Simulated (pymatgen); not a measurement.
# X-ray powder lines of NaCrO₂

NaCrO₂ (space group R3̄m, No. 166); a = 2.991 Å and c = 15.762 Å (computed by DFT). This is a computed pattern, not a measured one: kinematic X-ray intensities for X-rays of 1 Å from 1° to 65°, with B factors of 1.4 to 1.9 Å² and neutral spherical atoms. Lines under 2 % of the strongest are left out. Each line is drawn as a peak 0.26° wide.

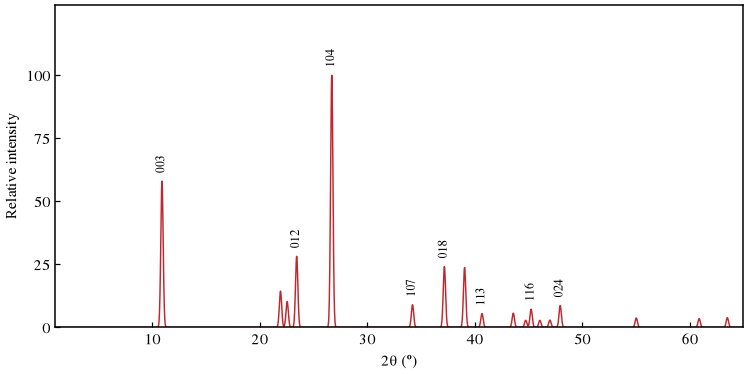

The strongest line is (104) at 2θ = 26.71°, which by Bragg's law belongs to a spacing of 2.164 Å. The next strongest, (003) at 10.92°, reaches 58 % of it. Towards low angles the pattern ends with (003) at 10.92°, from planes 5.254 Å apart. Five lines reach a fifth of the strongest: (003), (012), (104), (018) and (110).

The run (pymatgen, X-ray powder pattern, NaCrO2) took 1.5 s on 1 thread of Arm Neoverse V1, shared host.
